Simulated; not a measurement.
## Where the muon stops in In2O3

Wanted: stable muon positions in In2O3, their energies and their couplings to electrons and nuclei. The muon is a hydrogen atom in the runs.

Program: an electronic-structure code. Level of theory: DFT, PBE, plane-wave PAW, PAW set soft_2, spin-polarised where the cell is neutral, scalar-relativistic. Results are calculated unless marked as measured.

**1. The structure**

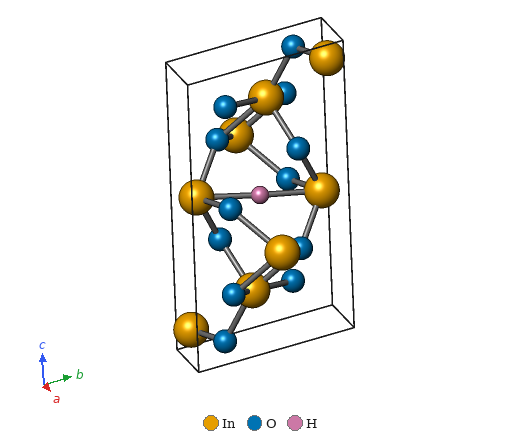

The cell as given, slightly off an axis (indium orange, oxygen blue, hydrogen pink).

The cell holds 21 atoms: 8 In, 12 O and 1 H. Its edges and angles: a = 5.487 Å, b = 5.782 Å, c = 9.504 Å, α = 74.1°, β = 90.0°, γ = 61.7°. It derives from In2O3. Nearest the centre at fractional (0.007, 0.004, -0.004): H21 at 0.00 Å, In2 at 2.05 Å, In5 at 2.09 Å, O18 at 2.23 Å, O13 at 2.25 Å, O15 at 2.27 Å, O10 at 2.30 Å, O20 at 2.32 Å. The cell carries charge +1.

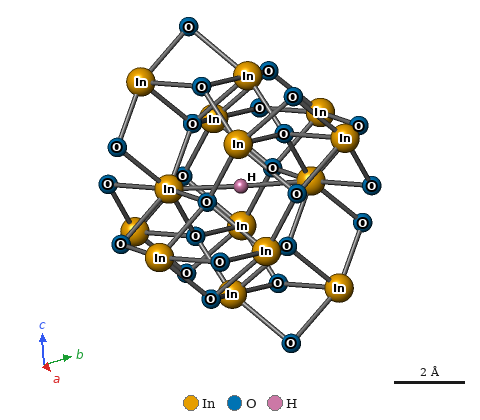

The atoms within 5 Å of the centre.

**2. Start at (0.007, 0.004, -0.004), cell charge +1**

The muon is put into a void, 2.05 Å from the nearest atom. The cell has one electron fewer, as for a bare positive muon.

Contents of input.yaml:

```yaml
crystal:
  lattice:
    - [2.7435, 4.75188139, 0.0]
    - [0.0, 3.16792093, -4.83666667]
    - [-8.2305, 4.75188139, 0.0]
  atoms:
    - { symbol: In, position: [0.285965, 0.42807, 0.428655] }
    - { symbol: In, position: [0.785965, 0.42807, 0.928655] }
    - { symbol: In, position: [0.964035, 0.07193, 0.321345] }
    - { symbol: In, position: [0.464035, 0.07193, 0.821345] }
    - { symbol: In, position: [0.214035, 0.57193, 0.071345] }
    - { symbol: In, position: [0.714035, 0.57193, 0.571345] }
    - { symbol: In, position: [0.535965, 0.92807, 0.178655] }
    - { symbol: In, position: [0.035965, 0.92807, 0.678655] }
    - { symbol: O, position: [0.423, 0.75, 0.375] }
    - { symbol: O, position: [0.923, 0.75, 0.875] }
    - { symbol: O, position: [0.976, 0.75, 0.226] }
    - { symbol: O, position: [0.476, 0.75, 0.726] }
    - { symbol: O, position: [0.476, 0.75, 0.024] }
    - { symbol: O, position: [0.976, 0.75, 0.524] }
    - { symbol: O, position: [0.077, 0.25, 0.125] }
    - { symbol: O, position: [0.577, 0.25, 0.625] }
    - { symbol: O, position: [0.524, 0.25, 0.274] }
    - { symbol: O, position: [0.024, 0.25, 0.774] }
    - { symbol: O, position: [0.024, 0.25, 0.476] }
    - { symbol: O, position: [0.524, 0.25, 0.976] }
    - { symbol: H, position: [0.00722, 0.00414, -0.00367] }
total_charge: 1
kpoints:
  mp_grid: { grid: [2, 2, 1] }
scf:
  lower_state_search: "off"
  occupations: { method: fermi_dirac, width: 0.02 }
hamiltonian:
  xc: pbe
output:
  efg:
    contact_densities: true
    quadrupole_moments_barn: { In: 0.772, O: -0.02558 }
  forces: true
# [... lines on directions and stored grids left out ...]
relax:
  f_tol: 0.03
  max_steps: 35
```

The run is started by

```
dft run input.yaml --threads 4 --pin off --max-ram 8192MiB --backend cpu --events-out ev --progress --plain --runs-dir out
```

Numbers of over 12 decimals in the logs are rounded to 6 here.

What it wrote:

```text
In: output.efg is read without spin–orbit coupling, which moves field gradients at and beside such atoms by some per cent and up to a factor of two; PAW files take it under magnetization.noncollinear and magnetization.spin_orbit
Engine: dft, aarch64-unknown-linux-gnu
Pseudopotentials: kind: paw
Pseudopotential: In, paw, valence charge 13, recommended cutoff 420 eV (normal), In.paw
Pseudopotential: O, paw, valence charge 6, recommended cutoff 420 eV (normal), O.paw
Pseudopotential: H, paw, valence charge 1, recommended cutoff 420 eV (normal), H.paw
Functional definition: PBE
  parameter kappa = 0.804
  parameter beta = 0.066725
  exchange = pbe_x(kappa = kappa, mu = beta*pi^2/3)
  correlation = pbe_c(beta = beta)
Crystal: 21 atoms, lattice volume = 252.218 Å³
Basis set: ecut = 420 eV, 4921 PW (Γ), exchange–correlation on 80×80×128 points (8 copies of the dense FFT grid, shifted against one another)
Bands: 109, of which v1, the nominal top of the filled ones, is band 88 counted from 1 (87 counted from 0)
Symmetry: 1 space group operations
Space group: P1 (ITA 1), of the structure as read, at distance tolerance 6.3e-5 Å
k-points: 4
Non-local potential: In, projectors of the file, l = 0: 2, l = 1: 2, l = 2: 2, l = 3: 2
Non-local potential: O, projectors of the file, l = 0: 2, l = 1: 2, l = 2: 1
Non-local potential: H, projectors of the file, l = 0: 2, l = 1: 1
PAW form: soft (Blöchl's): semilocal exchange-correlation on the pseudo side does not see the compensation charge
PAW one-centre angular grid: In, 590 points (default); XC on 64 Gauss nodes
PAW one-centre angular grid: O, 110 points (default); XC on 64 Gauss nodes
PAW one-centre angular grid: H, 110 points (default); XC on 64 Gauss nodes
Initial density: superposition of atomic densities (neutral atoms scaled as one to the charged cell's electrons: chi_scale 0, normalization atom), corrected by the library's trained network
Initial wavefunctions: pseudopotential atomic-orbital guess
Functional: x = pbe(κ = 0.804, μ = 0.219515), c = pbe(β = 0.066725)
SCF iter   1: F=—  HF=-51616.140960 eV  |F-HF|=—  |Δ(HF+E_count)|=         —  Δρ=2.59e-2  dr2=2.86e0  ethr=1.77e-3  ⟨swp⟩=6.0  Hψ=1739  notcnv=0  defer=6
preconditioner: auto → Resta (q_TF=auto, 2.569 Å⁻¹)  ε∞=4.6  [insulator: Δε(μ)=0.871 eV  Ē_g=16.425 eV  σ=0.020 eV  W_gap=1.00  n_scr=68 (ndim 8)  ℏωp=31.0 eV  f_vac=0.015  D(μ)=0.00/eV (n_scr^D=0)  ε∞_Penn≈4.6]
SCF iter   2: F=—  HF=-51615.415329 eV  |F-HF|=—  |Δ(HF+E_count)|=   7.26e-1  Δρ=1.01e-2  dr2=3.93e-1  ethr=1.63e-3  ⟨swp⟩=2.8  Hψ=538  notcnv=0  defer=53
SCF iter   3: F=—  HF=-51615.306625 eV  |F-HF|=—  |Δ(HF+E_count)|=   1.09e-1  Δρ=3.71e-3  dr2=2.78e-2  ethr=2.23e-4  ⟨swp⟩=3.8  Hψ=750  notcnv=0  defer=53
[...]
E sigma→0 (E₀):  -51618.867696 eV
Fermi energy:    9.715750 eV
[...]
--- Forces (eV/Å), atoms counted from 1 ---
  atom   1  In     0.00030129     0.00039355     0.00005560
  atom   2  In    -0.00066800    -0.00012022     0.00052704
  atom   3  In    -0.00034970     0.00072690     0.00013179
  atom   4  In    -0.00181576    -0.00119339    -0.00035337
  atom   5  In    -0.00033320     0.00067375     0.00233513
  atom   6  In     0.00079467    -0.00093543     0.00047381
  atom   7  In    -0.00179169     0.00235732    -0.00099832
  atom   8  In     0.00259569    -0.00102342     0.00014819
[...]
atom  18  O      0.00030581     0.00017123     0.00084303
  atom  19  O     -0.00039290     0.00040043    -0.00017361
  atom  20  O      0.00049105     0.00047017    -0.00065045
  atom  21  H      0.00078114     0.00025175    -0.00105902
  max |Σ_I F_I| component: 4.72e-5 eV/Å
--- PAW observables at the nuclei: V_zz in 10²¹ V/m², potentials from the cell's mean, atoms counted from 1 ---
[...]
atom  20  O  V_zz =    -4.977452   η = 0.2341   by run symmetry: allowed   C_q = +3.0787 MHz
            electrostatic potential = -627.649153 V   contact ρ = 2157.740538 e/Å³
  atom  21  H  V_zz =    +2.811680   η = 0.1312   by run symmetry: allowed
            electrostatic potential = -44.261011 V   contact ρ = 2.825407 e/Å³
--- Band table (eV) ---
  k-point 0: bands = [... 84 lower, 8.9711, 8.9915, 9.0669, 9.0927, 10.3309, 13.9227, 14.0467, 14.6594, ... 17 higher]
  k-point 1: bands = [... 84 lower, 8.8891, 8.9372, 8.9906, 9.0577, 13.3531, 13.5128, 14.1950, 14.5062, ... 17 higher]
  k-point 2: bands = [... 84 lower, 8.8472, 8.8886, 8.9545, 8.9654, 13.7114, 13.7391, 14.6347, 14.8420, ... 17 higher]
  k-point 3: bands = [... 84 lower, 8.8382, 8.8853, 8.8962, 9.0109, 13.6591, 13.7226, 14.5462, 14.8311, ... 17 higher]
--- Relaxed structure (14 steps of the walk, 14 accepted, 0 SCFs on fresh bases) ---
  F+E_penalty+E_count = -51618.86769588 eV   max|allowed force component| = 2.594e-3 eV/Å
  atoms:
    - { symbol: In, position: [0.278503, 0.431034, 0.428574] }
    - { symbol: In, position: [0.765007, 0.435580, 0.925064] }
    - { symbol: In, position: [0.952492, 0.073204, 0.327821] }
    - { symbol: In, position: [0.468508, 0.099093, 0.806716] }
    - { symbol: In, position: [0.183807, 0.557335, 0.079830] }
    - { symbol: In, position: [0.709216, 0.576581, 0.567718] }
    - { symbol: In, position: [0.523505, 0.935980, 0.184151] }
    - { symbol: In, position: [0.042039, 0.920375, 0.682643] }
    - { symbol: O, position: [0.407410, 0.755054, 0.374779] }
    - { symbol: O, position: [0.899862, 0.756382, 0.878528] }
    - { symbol: O, position: [0.958227, 0.751579, 0.230616] }
    - { symbol: O, position: [0.480338, 0.750573, 0.727661] }
    - { symbol: O, position: [0.409945, 0.783519, 0.023755] }
    - { symbol: O, position: [0.978946, 0.741879, 0.530475] }
    - { symbol: O, position: [0.047956, 0.254755, 0.125159] }
    - { symbol: O, position: [0.589344, 0.255289, 0.617416] }
    - { symbol: O, position: [0.511982, 0.254984, 0.273025] }
    - { symbol: O, position: [0.038138, 0.218223, 0.792307] }
    - { symbol: O, position: [0.024784, 0.247011, 0.482426] }
    - { symbol: O, position: [0.502643, 0.258327, 0.976866] }
    - { symbol: H, position: [0.234567, -0.052616, -0.039200] }
[key lines of the parts left out:]
SCF converged after 5 iterations
Free energy (F): -51618.867696 eV
```

Run time: 33 s. Hardware: 4 threads of Arm Neoverse V1, shared host; peak memory 0.77 GiB.

Step by step:

```tsv
step	energy less that of the first step (eV)	largest force component (eV/Å)
1	0.0000	1.1478
2	-0.4242	0.8992
3	-0.7567	1.5358
4	-1.2567	1.9129
5	-1.9570	1.8451
6	-2.7504	1.3281
7	-3.2297	2.3921
8	-3.5147	0.4596
9	-3.5488	0.2016
10	-3.5635	0.0816
11	-3.5663	0.0458
12	-3.5666	0.0348
13	-3.5669	0.0323
14	-3.5670	0.0026
```

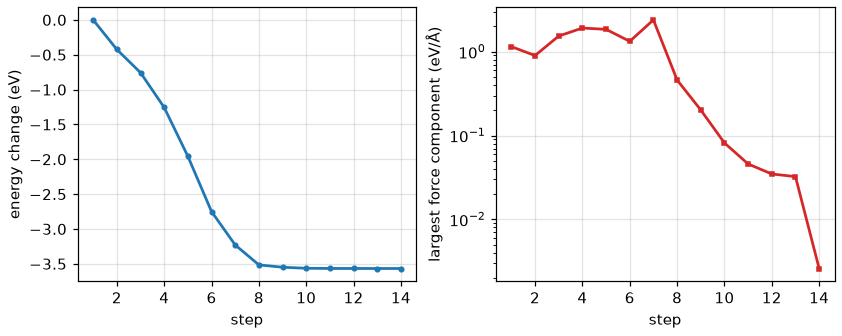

Energy and largest force along the relaxation.

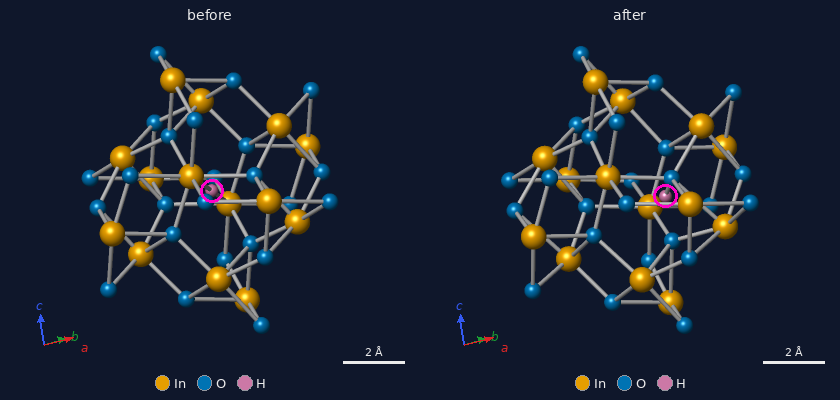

Before and after: the atoms that start within 5 Å of the centre. H21, which moves most, is ringed if it is among them.

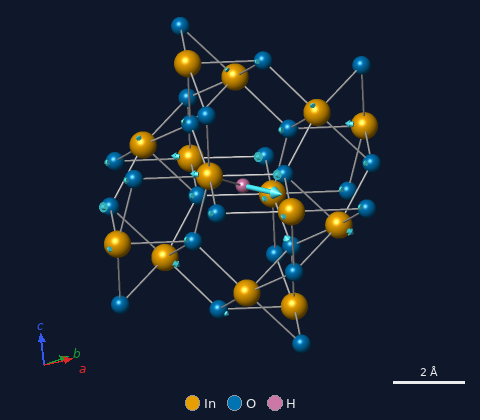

Displacements in the relaxation near the centre, scaled; the longest in the cell stands for 1.20 Å.

The atoms that moved most (Å):

```tsv
atom	dx	dy	dz	length
H21	0.916	0.732	0.275	1.204
O13	-0.179	-0.209	-0.162	0.319
In5	-0.153	-0.150	0.071	0.225
O18	-0.112	0.054	0.154	0.197
In4	0.133	0.038	-0.131	0.191
O15	-0.081	-0.122	-0.023	0.148
O10	-0.093	-0.073	-0.031	0.122
O16	0.096	0.039	-0.026	0.107
```

Final coordinates:

```xyz
21
Lattice="2.7435 4.7519 0.0000 0.0000 3.1679 -4.8367 -8.2305 4.7519 0.0000" Properties=species:S:1:pos:R:3 pbc="T T T"
In   -2.7633    4.7254   -2.0848
In   -5.5149    9.4109   -2.1068
In   -0.0850    6.3158   -0.3541
In   -5.3543    6.3736   -0.4793
In   -0.1528    3.0184   -2.6956
In   -2.7269    7.8944   -2.7887
In   -0.0794    6.3278   -4.5270
In   -5.5032    6.3593   -4.4515
O    -1.9669    6.1088   -3.6519
O    -4.7620   10.8469   -3.6584
O     0.7308    8.0302   -3.6351
O    -4.6712    8.1180   -3.6303
O     0.9292    4.5430   -3.7896
O    -1.6803    9.5228   -3.5882
O    -0.8986    1.6297   -1.2322
O    -3.4648    6.5431   -1.2347
O    -0.8425    4.5380   -1.2333
O    -6.4165    4.6375   -1.0555
O    -3.9026    3.1927   -1.1947
O    -6.6611    7.8488   -1.2494
H     0.9662    0.7617    0.2545
```

Nearest to the muon at the end: O 1.00 Å, O 1.79 Å, In 2.22 Å, In 2.38 Å, O 2.54 Å, In 2.62 Å. The second moment of the nuclear dipoles gives a zero-field width Δ of 0.340 μs⁻¹.

**3. Start at (0.007, 0.004, -0.004), neutral cell**

The muon is put into a void, 2.05 Å from the nearest atom. The cell keeps the electron, as for muonium.

Edit input.yaml of step 2 so:

```diff
@@ -26,4 +26,5 @@
     - { symbol: O, position: [0.524, 0.25, 0.976] }
-    - { symbol: H, position: [0.00722, 0.00414, -0.00367] }
-total_charge: 1
+    - { symbol: H, position: [0.00722, 0.00414, -0.00367], spin: 0.8 }
+magnetization:
+  spin_polarized: true
 kpoints:
```

What it wrote:

```text
[...]
Crystal: 21 atoms, lattice volume = 252.218 Å³
Basis set: ecut = 420 eV, 4921 PW (Γ), exchange–correlation on 80×80×128 points (8 copies of the dense FFT grid, shifted against one another)
Bands: 110, of which v1, the nominal top of the filled ones, is band 89 counted from 1 (88 counted from 0)
Symmetry: 1 space group operations
[...]
k-points: 4
[...]
Starting moments: Σ|m| = 0.8 μB on 1 of 21 sites
[...]
SCF iter   1: F=—  HF=-51607.960089 eV  |F-HF|=—  |Δ(HF+E_count)|=         —  Δρ=3.68e-2 (↑3.68e-2 ↓3.60e-2)  dr2=9.15e0  dr2_m=2.07e-2  M=0.706 μB ∫|m|=0.754 μB  β_m=0.30  ethr=3.10e-3  ⟨swp⟩=6.0  Hψ=3298  notcnv=0  defer=3
[...]
spin=Collinear: Resta preconditioning applied to the charge; magnetization (m = ρ↑ − ρ↓) channel mixes plain (no charge-response kernel on spin).
[...]
- { symbol: In, position: [0.466071, 0.109250, 0.803165] }
    - { symbol: In, position: [0.179806, 0.559051, 0.079978] }
    - { symbol: In, position: [0.712746, 0.573812, 0.568228] }
    - { symbol: In, position: [0.521839, 0.937191, 0.183683] }
    - { symbol: In, position: [0.045256, 0.916254, 0.684632] }
    - { symbol: O, position: [0.408677, 0.755611, 0.375586] }
    - { symbol: O, position: [0.897607, 0.755725, 0.878836] }
    - { symbol: O, position: [0.957613, 0.751760, 0.232182] }
    - { symbol: O, position: [0.481469, 0.750381, 0.725922] }
    - { symbol: O, position: [0.405968, 0.782650, 0.024439] }
    - { symbol: O, position: [0.981816, 0.740272, 0.530757] }
    - { symbol: O, position: [0.046282, 0.255082, 0.126285] }
    - { symbol: O, position: [0.597730, 0.250534, 0.612982] }
    - { symbol: O, position: [0.511613, 0.256199, 0.272439] }
    - { symbol: O, position: [0.034942, 0.218316, 0.791560] }
    - { symbol: O, position: [0.029297, 0.244821, 0.483808] }
    - { symbol: O, position: [0.498333, 0.258305, 0.979636] }
    - { symbol: H, position: [0.235822, -0.050609, -0.040461] }
[key lines of the parts left out:]
SCF converged after 8 iterations
Magnetization: -0.0000 μB (88.5000 up, 88.5000 down)
Free energy (F): -51607.066691 eV
Fermi energy:    13.353503 eV
```

Elapsed: 75 s, on 4 threads; peak memory 0.85 GiB.

Step by step:

```tsv
step	energy less that of the first step (eV)	largest force component (eV/Å)
1	0.0000	0.4753
2	-0.0457	0.1908
3	-0.0815	0.1945
4	-0.1427	0.2650
5	-0.2200	0.2562
6	-0.2866	0.3153
7	-0.4518	0.6190
8	-0.9808	1.8980
9	-0.7066	8.1128
10	-1.4080	0.9127
11	-1.4617	0.3559
12	-1.4791	0.2913
13	-1.4948	0.0470
14	-1.4959	0.0206
```

Relaxation step 9 was tried and not accepted.

The atoms that moved most (Å):

```tsv
atom	dx	dy	dz	length
H21	0.930	0.738	0.265	1.216
O13	-0.196	-0.227	-0.158	0.339
In4	0.155	0.042	-0.181	0.242
In5	-0.165	-0.162	0.062	0.240
O18	-0.115	0.035	0.153	0.194
O16	0.156	0.043	-0.003	0.162
O15	-0.095	-0.124	-0.025	0.158
O10	-0.101	-0.084	-0.028	0.135
```

The relaxed structure:

```cif
data_structure
_symmetry_space_group_name_H-M 'P 1'
_symmetry_Int_Tables_number 1
_cell_length_a 5.4870
_cell_length_b 5.7818
_cell_length_c 9.5038
_cell_angle_alpha 74.100
_cell_angle_beta 90.000
_cell_angle_gamma 61.673
_cell_volume 252.22
loop_
_atom_site_label
_atom_site_type_symbol
_atom_site_fract_x
_atom_site_fract_y
_atom_site_fract_z
_atom_site_occupancy
In1 In 0.28060 0.42981 0.42837 1
In2 In 0.76264 0.43406 0.92542 1
In3 In 0.95110 0.07566 0.32888 1
In4 In 0.46607 0.10925 0.80316 1
In5 In 0.17981 0.55905 0.07998 1
In6 In 0.71275 0.57381 0.56823 1
In7 In 0.52184 0.93719 0.18368 1
In8 In 0.04526 0.91625 0.68463 1
O9 O 0.40868 0.75561 0.37559 1
O10 O 0.89761 0.75573 0.87884 1
O11 O 0.95761 0.75176 0.23218 1
O12 O 0.48147 0.75038 0.72592 1
O13 O 0.40597 0.78265 0.02444 1
O14 O 0.98182 0.74027 0.53076 1
O15 O 0.04628 0.25508 0.12629 1
O16 O 0.59773 0.25053 0.61298 1
O17 O 0.51161 0.25620 0.27244 1
O18 O 0.03494 0.21832 0.79156 1
O19 O 0.02930 0.24482 0.48381 1
O20 O 0.49833 0.25831 0.97964 1
H21 H 0.23582 0.94939 0.95954 1
```

Nearest to the muon at the end: O 1.00 Å, O 1.79 Å, In 2.24 Å, In 2.40 Å, O 2.55 Å, In 2.61 Å. The cell's moment is 0.00 μB: the start moment was lost and the run ended unpolarised, so it gives no muonium coupling; whether a polarised solution lies lower at this site wasn't tested.

(Continued in part 2 of 2.)

[Logs are printed without paths, hosts, clocks, repeated set-up lines and the standing remarks that a program may print on its own settings, such as how far it seeks lower states.]

[Hosts, paths, dates, database ids (printed as entryN), source tags and the programs' standing remarks are cut or masked in the printed files.]
